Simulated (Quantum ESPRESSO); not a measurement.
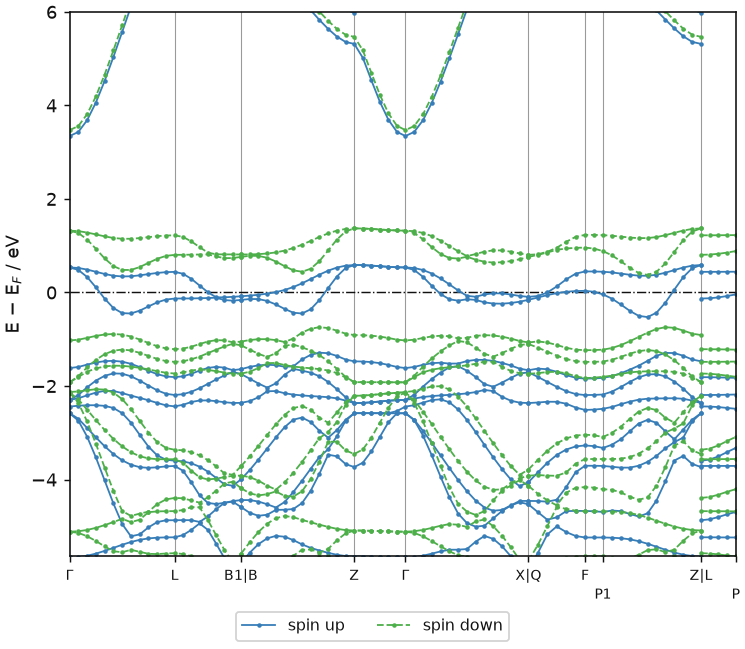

Band structure. Energies are counted from the Fermi level.

> What lattice type does the k path imply?

A rhombohedral lattice: the path Γ–L–B1|B–Z–Γ–X|Q–F–P1–Z|L–P runs through the special points of its Brillouin zone.

Calculation on NaNiO2, space group R-3m (No. 166), 4 atoms in the primitive cell; a = 2.945 Å, c = 15.519 Å (hexagonal axes).

Quantum ESPRESSO 7.5; PBEsol, GBRV 1.5 PBEsol, collinear spin, ferromagnetic start, no spin-orbit coupling, 8×8×8 k mesh, 612 eV cutoff, Fermi-Dirac smearing of 0.05 eV.

> What kind of electronic state is this?

A half-metal: spin-up bands cross the Fermi level, while the spin-down bands leave a gap of 1.12 eV along the path around it. The cell's moment is 1.0 μB, a whole number as a half-metal requires.

The run ends ferromagnetic, with 1.00 μB a cell. A cell with one magnetic atom can't hold antiferromagnetic order, which such compounds often take. Semilocal functionals often make such compounds metallic where correlation or magnetic order opens a gap, which also shifts bond lengths. Most measured crystals of this composition in the Crystallography Open Database have another space group (No. 12). Bands are joined in order of energy, so crossings between the computed points show as kinks or gaps. In reduced coordinates of the cell that was run, L is (0.5, 0, 0), B1 is (0.5, 0.185, −0.185), B is (0.815, 0.5, 0.185), Z is (0.5, 0.5, 0.5), X is (0.342, 0, −0.342), Q is (0.658, 0.342, 0), F is (0.5, 0.5, 0), P1 is (0.658, 0.658, 0.185) and P is (0.815, 0.342, 0.342).

Time and hardware: the Quantum ESPRESSO run behind this (4 atoms in its input) needed 25 min of wall time on one thread of Arm Neoverse V1. The host was shared, so the time is rough.
